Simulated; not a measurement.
# Atomic motion in the optical modes of HgS

HgS, trigonal, space group P3₂21 (No. 154). Drawn are two of the zone-centre modes. The arrows give direction and relative size of each atom's displacement. Modes computed with LDA by linear response (a plane-wave cutoff of 420 eV and 9 × 9 × 4 k-points), at the computed lattice constants.

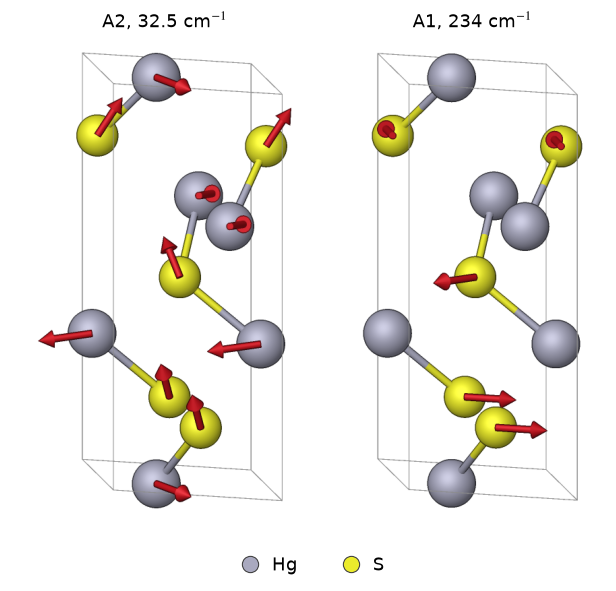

- The A2 mode at 32.5 cm⁻¹: Hg has 90 % of the kinetic energy. It absorbs infrared light.
- The A1 mode at 234 cm⁻¹: S has 99 % of the kinetic energy. It absorbs no infrared light.
- The electric field that a polar vibration sets up near the zone centre splits off a longitudinal mode at a higher frequency, which isn't drawn here.

Measured cost: 6.1 min on 4 threads of Arm Neoverse V1, shared host (DFPT phonons, LDA, HgS, 6 atoms, k-mesh 9×9×4, cutoff 420 eV).
